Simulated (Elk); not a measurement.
## Bands of EuGe3Rh in the lowest magnetic state tried

Wanted: the exchange-split electronic structure of EuGe3Rh.

Calculated with Elk 11.2.3 (patched build); PBE; all-electron APW+lo, Dirac cores, scalar-relativistic bands.

**1. The starting structure**

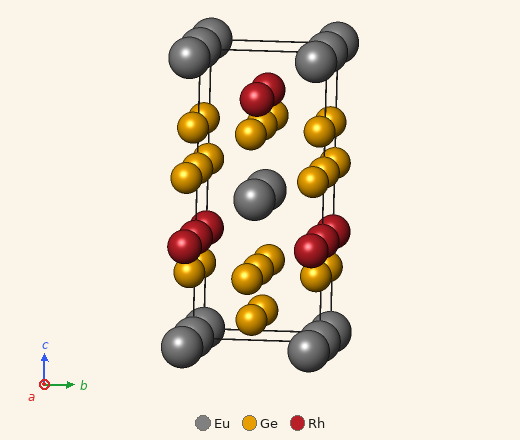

The cell as given, slightly off an axis (europium grey, germanium orange, rhodium red). 2×1×1 cells are drawn. This picture shows the conventional cell, with its axes. Some periodic images of atoms are drawn too.

The cell comes from a database of computed structures and need not be the stable phase.

**2. Ground-state run**

Bands and densities of states are read from a converged potential, so the magnetic state comes first.

This is the lowest of the starts that converged (ferro +).

The last three numbers of an atom's line are a seed field in its sphere. It points against the wanted moment and shrinks by the factor reducebf each loop.

The input, elk.in:

```
tasks
  0
  33
  73

xctype
  20

reducebf
  0.6

epsengy
  1e-05

maxscl
  100

rgkmax
  7.0

nempty
  8

swidth
  0.003

lmaxi
  3

spinpol
  .true.

sppath
  './'

avec
  -4.16668920084 4.16668920084 9.51477464687
  4.16668920084 -4.16668920084 9.51477464687
  4.16668920084 4.16668920084 -9.51477464687

atoms
  3
  'Eu.in'
  1
  0.0019568300 0.0019568300 0.0000000000   0.000000 0.000000 -0.375000
  'Ge.in'
  3
  0.2442686700 0.7442686700 0.5000000000   0.000000 0.000000 0.000000
  0.7442686700 0.2442686700 0.5000000000   0.000000 0.000000 0.000000
  0.5865391400 0.5865391400 0.0000000000   0.000000 0.000000 0.000000
  'Rh.in'
  1
  0.3487667000 0.3487667000 0.0000000000   0.000000 0.000000 0.000000

ngridk
  8 8 8

plot3d
  0 0 0
  1 0 0
  0 1 0
  0 0 1
  30 30 30
```

Command:

```bash
> OMP_NUM_THREADS=4 elk
```

Numbers of over 12 decimals in the logs are rounded to 6 here.

Output:

```text
Warning(init1): few empty states an atom for a second variation :    8.000000000
 they are its basis, with spin, DFT+U, afieldc (12 by default), in Hartree-Fock and RDMFT; 30 and more for pressures
Warning(gndstate): core states of species 2 leak from the muffin-tin :   0.1390623556E-02

--- INFO.OUT ---
┌─────────────────────────┐
│ Elk code version 11.2.3 │
└─────────────────────────┘

All units are atomic (Hartree, Bohr, etc.)

┌─────────────────────────────────────────────────┐
│ Ground-state run starting from atomic densities │
└─────────────────────────────────────────────────┘

Lattice vectors :
  -4.166689201       4.166689201       9.514774647
   4.166689201      -4.166689201       9.514774647
   4.166689201       4.166689201      -9.514774647

Species : 1 (Eu)
 parameters loaded from : Eu.in
 name : europium
 nuclear charge    :   -63.00000000
 electronic charge :    63.00000000
 atomic mass :    277013.4259
 muffin-tin radius :    2.800000000
 number of radial points in muffin-tin :   1393
 inner part over the whole radius :   0.9899008687E-02
 number on inner part of muffin-tin    :    997
 approximate nuclear radius :   0.9548609764E-04
 number of mesh points to nuclear radius :    510
 atomic positions (lattice), magnetic fields (Cartesian) :
  1 :   0.00000000  0.00000000  0.00000000    0.00000000  0.00000000 -0.37500000

Species : 2 (Ge)
 parameters loaded from : Ge.in
 name : germanium
 nuclear charge    :   -32.00000000
 electronic charge :    32.00000000
 atomic mass :    132414.6196
 muffin-tin radius :    2.147857136
 number of radial points in muffin-tin :    993
 inner part over the whole radius :   0.9917237696E-02
 number on inner part of muffin-tin    :    700
 approximate nuclear radius :   0.7637961215E-04
 number of mesh points to nuclear radius :    342
 atomic positions (lattice), magnetic fields (Cartesian) :
  1 :   0.24231184  0.74231184  0.50000000    0.00000000  0.00000000  0.00000000
  2 :   0.74231184  0.24231184  0.50000000    0.00000000  0.00000000  0.00000000
  3 :   0.58458231  0.58458231  0.00000000    0.00000000  0.00000000  0.00000000

Species : 3 (Rh)
 parameters loaded from : Rh.in
 name : rhodium
 nuclear charge    :   -45.00000000
 electronic charge :    45.00000000
 atomic mass :    187585.2511
 muffin-tin radius :    2.326845231
 number of radial points in muffin-tin :   1193
 inner part over the whole radius :   0.9985500747E-02
 number on inner part of muffin-tin    :    847
 approximate nuclear radius :   0.8524867730E-04
 number of mesh points to nuclear radius :    426
 atomic positions (lattice), magnetic fields (Cartesian) :
  1 :   0.34680987  0.34680987  0.00000000    0.00000000  0.00000000  0.00000000

Total number of atoms per unit cell :    5
Total muffin-tin volume :    269.2390608
 ratio of muffin-tin to unit cell volume :   0.4074716096

Spin treatment :
 spin-polarised
 global magnetic field (Cartesian) :    0.000000000       0.000000000       0.000000000
 collinear magnetisation in z-direction

Number of Bravais lattice symmetries :   16
Number of crystal symmetries         :    8
Crystal has no inversion symmetry
Complex Hermitian eigensolver will be used

k-point grid :      8     8     8
k-point offset :    0.000000000       0.000000000       0.000000000
k-point set is reduced with full crystal symmetry group
Total number of k-points :      100

Muffin-tin radius times maximum |G+k| :    7.000000000
 using average radius
Maximum |G+k| for APW functions       :    3.024955893
Maximum (1/2)|G+k|²                   :    4.575179077
Maximum |G| for potential and density :    12.00000000
Constant for pseudocharge density :    8
 order of it for each species :   15  15  15
 order of it for pair densities of each species (exact exchange by exxq0 0: 15) :   14   8  10
Radial integration step length :    1

G-vector grid sizes :     45    45    45
Number of G-vectors :    19253

Maximum angular momentum used for
 APW functions            :    8
 outer part of muffin-tin :    6
 inner part of muffin-tin :    3

Number of empty states         :     40
Total number of valence states :    158
Total number of core states    :    128

Third-order local-orbitals added for an l without core states : T
Total number of local-orbitals :    112

Exchange-correlation functional :     20     0     0
 Perdew-Burke-Ernzerhof, Phys. Rev. Lett. 77, 3865 (1996)
 gradient requirement :    1
 generalised gradient approximation (GGA)

Smearing type :    3
 Fermi-Dirac
Smearing width :   0.3000000000E-02
Effective electronic temperature (K) :    947.3250744

Mixing type :    3
 Broyden mixing, J. Phys. A: Math. Gen. 17, L317 (1984)

Kohn-Sham potential initialised from atomic data

┌──────────────────────────────┐
│ Self-consistent loop started │
└──────────────────────────────┘

┌─────────────────┐
│ Loop number : 1 │
└─────────────────┘

Energies :
 Fermi                       :     0.263620
 sum of occupied eigenvalues :     -13164.050513892
 electron kinetic            :      23166.036972919
 core electron kinetic       :      22412.727366489
 Coulomb                     :     -44480.966841881
 Coulomb potential           :     -35640.396461068
 nuclear-nuclear             :     -2438.1401689873
 electron-nuclear            :     -48499.435101589
 Hartree                     :      6456.6084286956
 Madelung                    :     -26660.768611347
 xc potential                :     -689.40449189039
 xc effective B-field        :    -0.194381
 external B-field            :      0.000000
 exchange                    :     -607.35195553367
 correlation                 :     -10.683775428029
 electron entropic           :    -0.12685784881690E-01
 total energy                :     -21932.978285709
 (external B-field energy excluded from total)

Density of states at Fermi energy :    473.6267603
 (states/Hartree/unit cell)

Estimated indirect band gap :   0.8179547721E-04
 from k-point 67 to k-point 23
Estimated direct band gap   :   0.3734759590E-03
 at k-point 19

Charges :
 core                        :    128.0000000
 valence                     :    76.00000000
 interstitial                :    11.36899093
 muffin-tins (core leakage)
  species : 1 (Eu)
   atom 1                    :    58.36077905     (  0.1941590721E-04)
  species : 2 (Ge)
   atom 1                    :    30.14808407     (  0.1432021317E-02)
   atom 2                    :    30.14808407     (  0.1432021317E-02)
   atom 3                    :    30.19982929     (  0.1430105170E-02)
  species : 3 (Rh)
   atom 1                    :    43.77423259     ( -0.1683981132E-06)
 total in muffin-tins        :    192.6310091
 total calculated charge     :    203.9954308
 total charge                :    204.0000000
 error                       :   0.4569174032E-02

Moments :
 interstitial                :   0.2330464773
 muffin-tins
  species : 1 (Eu)
   atom 1                    :    3.879637624
  species : 2 (Ge)
   atom 1                    :  -0.1741090937E-02
   atom 2                    :  -0.1741090937E-02
   atom 3                    :   0.2126642139E-02
  species : 3 (Rh)
   atom 1                    :   0.2873097557E-01
 total in muffin-tins        :    3.907013060
 total moment                :    4.140059537

[... earlier loops left out ...]

┌──────────────────┐
│ Loop number : 25 │
└──────────────────┘

Energies :
 Fermi                       :     0.300142
 sum of occupied eigenvalues :     -13149.910221432
 electron kinetic            :      23218.816077219
 core electron kinetic       :      22412.125599381
 Coulomb                     :     -44531.927650219
 Coulomb potential           :     -35557.638367114
 nuclear-nuclear             :     -2438.1401689873
 electron-nuclear            :     -48684.404741818
 Hartree                     :      6590.6172605868
 Madelung                    :     -26753.108466662
 xc potential                :     -810.50746460976
 xc effective B-field        :    -0.580467
 external B-field            :      0.000000
 exchange                    :     -611.29559195757
 correlation                 :     -10.701299569735
 electron entropic           :    -0.25709467662120E-02
 total energy                :     -21935.111035474
 (external B-field energy excluded from total)

Density of states at Fermi energy :    74.54369548
 (states/Hartree/unit cell)

Estimated indirect band gap :   0.6599127305E-03
 from k-point 4 to k-point 73
Estimated direct band gap   :   0.3701037775E-02
 at k-point 34

Charges :
 core                        :    128.0000000
 valence                     :    76.00000000
 interstitial                :    9.761402456
 muffin-tins (core leakage)
  species : 1 (Eu)
   atom 1                    :    61.09191693     (  0.1760208758E-04)
  species : 2 (Ge)
   atom 1                    :    29.90733923     (  0.1388723969E-02)
   atom 2                    :    29.90733923     (  0.1388723969E-02)
   atom 3                    :    29.92198072     (  0.1390623556E-02)
  species : 3 (Rh)
   atom 1                    :    43.41002144     ( -0.1748387284E-06)
 total in muffin-tins        :    194.2385975
 total calculated charge     :    203.9955417
 total charge                :    204.0000000
 error                       :   0.4458330132E-02

Moments :
 interstitial                :   0.1325628805
 muffin-tins
  species : 1 (Eu)
   atom 1                    :    6.724784309
  species : 2 (Ge)
   atom 1                    :  -0.1455126936E-01
   atom 2                    :  -0.1455126936E-01
   atom 3                    :  -0.1371826708E-01
  species : 3 (Rh)
   atom 1                    :  -0.3621362200E-01
 total in muffin-tins        :    6.645749881
 total moment                :    6.778312762

┌──────────────────────────────┐
│ Self-consistent loop stopped │
└──────────────────────────────┘

Warning : core states of species 2 leak from the muffin-tin :   0.1390623556E-02

Wrote STATE.OUT
```

Elapsed: 27 min, on 4 threads of Arm Neoverse N1, shared host; peak memory 0.7 GiB; 1.8 h of CPU time.

Spin moment in the muffin-tin sphere by atom:

```csv
atom,spin moment in the muffin-tin sphere (μB)
Eu1,6.72
Ge2,-0.01
Ge3,-0.01
Ge4,-0.01
Rh5,-0.04
```

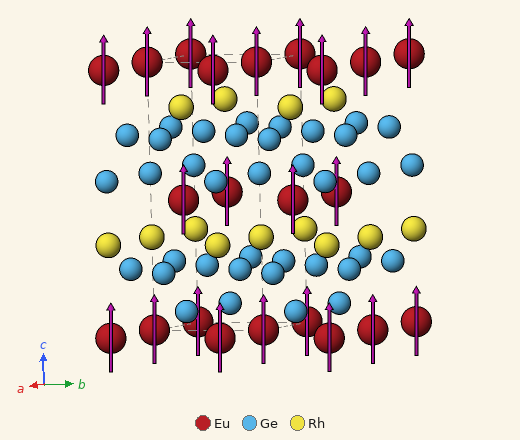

Spin moment in the muffin-tin sphere as arrows, the longest 6.72 μB. Up and down stand for the sign. Arrows give size and sign along the axis of quantisation, drawn up and down the page. 2×2×1 conventional cells are drawn. Some periodic images of atoms are drawn too.

Read from the output:

- density of states at the Fermi level: 2.739 states/eV/cell
- moment between the spheres: 0.1326 μB
- magnetization: 6.778 μB
- final state: ferromagnetic

**3. Bands and density of states**

The potential is kept. Point names follow a standard table for this cell's lattice and can differ from other conventions. The density of states is interpolated from the levels on the mesh (so its value at the Fermi level can differ from the smeared one of the ground-state run), and the bands are solved anew along a path of special points.

elk.in: that of step 2 with these lines changed.

```diff
@@ -1,5 +1,5 @@
 tasks
-  0
-  33
-  73
+  10
+  20
+  15
 
@@ -44,3 +44,3 @@
   1
-  0.0019568300 0.0019568300 0.0000000000   0.000000 0.000000 -0.375000
+  0.0019568300 0.0019568300 0.0000000000   0.000000 0.000000 -0.000375
   'Ge.in'
@@ -57,7 +57,14 @@
 
-plot3d
-  0 0 0
-  1 0 0
-  0 1 0
-  0 0 1
-  30 30 30
+wplot
+  300 60 1
+  -0.35000 0.25000
+
+plot1d
+  7 84
+  0.00000000 0.00000000 0.00000000
+  0.00000000 0.00000000 0.50000000
+  0.25000000 0.25000000 0.25000000
+  0.00000000 0.50000000 0.00000000
+  0.00000000 0.00000000 0.00000000
+  0.50000000 0.50000000 -0.50000000
+  0.29794300 0.70205700 -0.29794300
```

Command:

```bash
> OMP_NUM_THREADS=4 elk
```

Output:

```text
┌─────────────────────────────────┐
│ Elk code version 11.2.3 started │
└─────────────────────────────────┘

Info(readinput): the functional depends on the density's gradient
 muffin-tin radial points multiplied by    2.00000
 (not where nrmtscf is given)

┌───────────────────┐
│ Current task : 10 │
└───────────────────┘
Info(checkmt): changed muffin-tin radius of species 2 (Ge) from   2.4000 to   2.1479
Info(checkmt): changed muffin-tin radius of species 3 (Rh) from   2.6000 to   2.3268

Info(findsymcrys): atomic basis shift (lattice) :
  0.9980431700      0.9980431700       0.000000000
See GEOMETRY.OUT for new atomic positions

Info(writedos):
 Total density of states written to TDOS.OUT

 Partial density of states written to PDOS_Sss_Aaaaa.OUT
 for all species and atoms

 Spin-quantisation axis :    0.000000000       0.000000000       1.000000000

 Eigenvalues of a random matrix symmetrised with the site
 symmetries in the Yₗₘ basis written to ELMIREP.OUT for all
 species and atoms. Degenerate eigenvalues correspond to
 irreducible representations of each site symmetry group

 Interstitial density of states written to IDOS.OUT

 Fermi energy is at zero in plots

 DOS units are states/Hartree/unit cell

┌───────────────────┐
│ Current task : 20 │
└───────────────────┘

Info(bandstr):
 Band structure plot written to BAND.OUT

 Fermi energy is at zero in plot

 Vertex location lines written to BANDLINES.OUT

┌───────────────────┐
│ Current task : 15 │
└───────────────────┘

Warning(init1): few empty states an atom for a second variation :    8.000000000
 they are its basis, with spin, DFT+U, afieldc (12 by default), in Hartree-Fock and RDMFT; 30 and more for pressures

Info(writelsj):
 muffin-tin L, S and J expectation values written to LSJ.OUT

┌──────────────────┐
│ Elk code stopped │
└──────────────────┘
```

The job ended after 4.7 min (4 threads; peak memory 0.81 GiB).

Electronic bands along the path, in eV, zero at the Fermi level; # counts the bands kept:

```csv
point,#15,#16,#17,#18,#19,#39,#40,#41
Γ,-0.41,-0.37,-0.35,0.91,0.91,-1.15,0.66,0.66
X,-0.42,-0.41,-0.40,-0.37,2.55,-1.66,-1.31,2.66
P,-0.41,-0.41,-0.41,-0.34,1.86,-1.79,-1.33,2.00
N,-0.41,-0.38,-0.30,0.36,0.87,-0.75,0.08,0.73
Γ,-0.41,-0.37,-0.35,0.91,0.91,-1.15,0.66,0.66
M,-0.31,-0.31,-0.17,1.61,1.61,-0.04,2.02,2.02
S,-0.40,-0.36,-0.32,0.36,1.24,-1.04,0.25,1.22
```

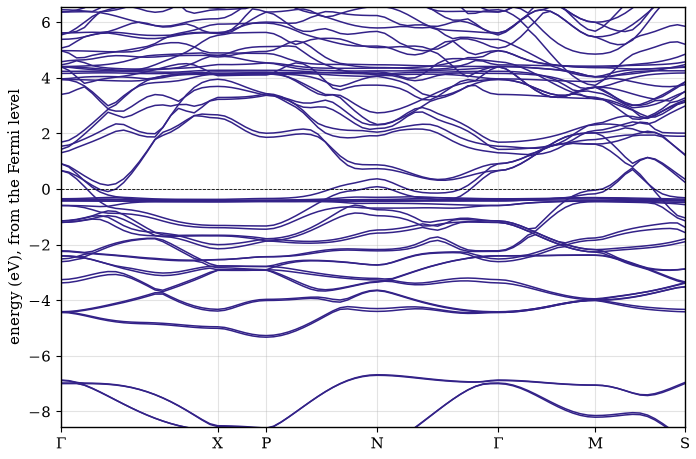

Electronic bands along the path.

The density of states has structure finer than the step of the table below, so its rows give means over 1 eV, whole bins alone (the curve runs from -9.52 to 6.75 eV). Peaks (eV: height): up -0.4: 30.2; down -3.9: 3.59, -2.6: 3.13, 4.2: 15.0; Eu1 f up -0.4: 28.7; Eu1 f down 4.2: 13.6; Ge2 p up -4.4: 0.174, -4.0: 0.239, -3.6: 0.156, 6.2: 0.150.

Table of density of states by energy, zero at the Fermi level; means over each step; 7 of 8 lines; values in states/eV/cell:

```csv
energy (eV),up,down,Eu1 f up,Eu1 f down,Ge2 p up,Ge2 p down,Rh5 d up
-9,0.549,0.536,3.9e-4,2.9e-4,0.00448,0.00437,0.0180
-8,0.698,0.701,9.6e-4,7.1e-4,0.00756,0.00751,0.0322
-7,0.780,0.793,0.00203,0.00144,0.00711,0.00721,0.0599
-6,0,0,0,0,0,0,0
-5,0.529,0.420,0.00137,5.4e-4,0.0393,0.0319,0.103
-4,2.07,2.07,0.00651,0.00261,0.140,0.143,0.731
-3,2.02,2.06,0.0102,0.00268,0.0746,0.0783,0.981
-2,2.18,2.02,0.0440,0.00438,0.0670,0.0619,0.943
-1,2.72,1.55,1.25,0.00777,0.0737,0.0858,0.403
0,6.42,0.867,5.49,0.00897,0.0399,0.0451,0.204
1,0.789,0.707,0.0579,0.0139,0.0415,0.0458,0.137
2,1.41,1.19,0.0224,0.0326,0.0494,0.0509,0.205
3,1.91,1.99,0.0215,0.243,0.103,0.109,0.201
4,1.93,7.03,0.0151,5.45,0.0990,0.0862,0.0985
5,1.76,2.57,0.0127,0.894,0.102,0.0855,0.0844
6,1.47,1.82,0.0127,0.124,0.106,0.0961,0.0879
```

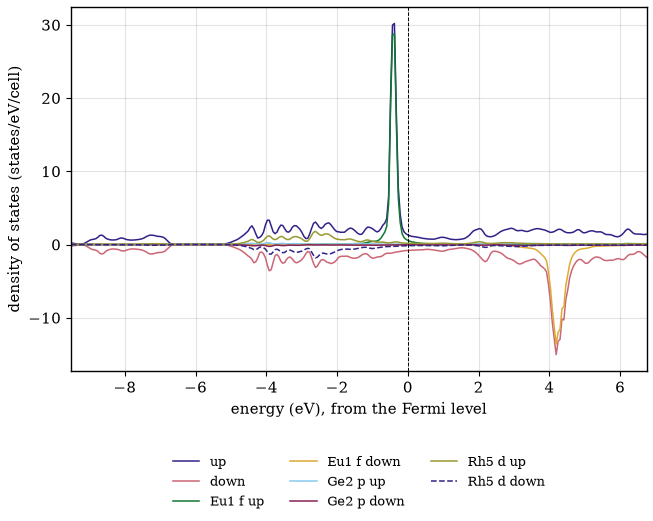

Density of states, plotted against energy. Down spins are drawn negative.

**4. What came out**

- state: ferromagnetic
- largest moment: 6.72 μB

In words: Right at the Fermi level (the table gives means over its steps) the density of states is 1.3 states/eV a cell for spin up and 0.81 for spin down. Within the window shown, the centres of the Eu1 f states of the two spins lie 4.6 eV apart, a rough measure of the splitting of the spins. The state is the lowest of the starts that converged; no opposed start was among them. These are Kohn–Sham levels without spin–orbit coupling. The f shell is half filled, so the spin-only picture is fair. Without a U the functional spreads the 4f electrons too much, so the state and its energies are unreliable.

[Logs and program files are shortened in this print: banners, set-up blocks, solver, clock and traceback lines can be left out without a mark of their own.]

[Logs are printed without paths, hosts, clocks, repeated set-up lines and the standing remarks that a program may print on its own settings, such as how far it seeks lower states.]

[Hosts, paths, dates, database ids (printed as entryN), source tags and the programs' standing remarks are cut or masked in the printed files.]

[Where a cell is said to come from a database of computed structures, the database is the Materials Project.]
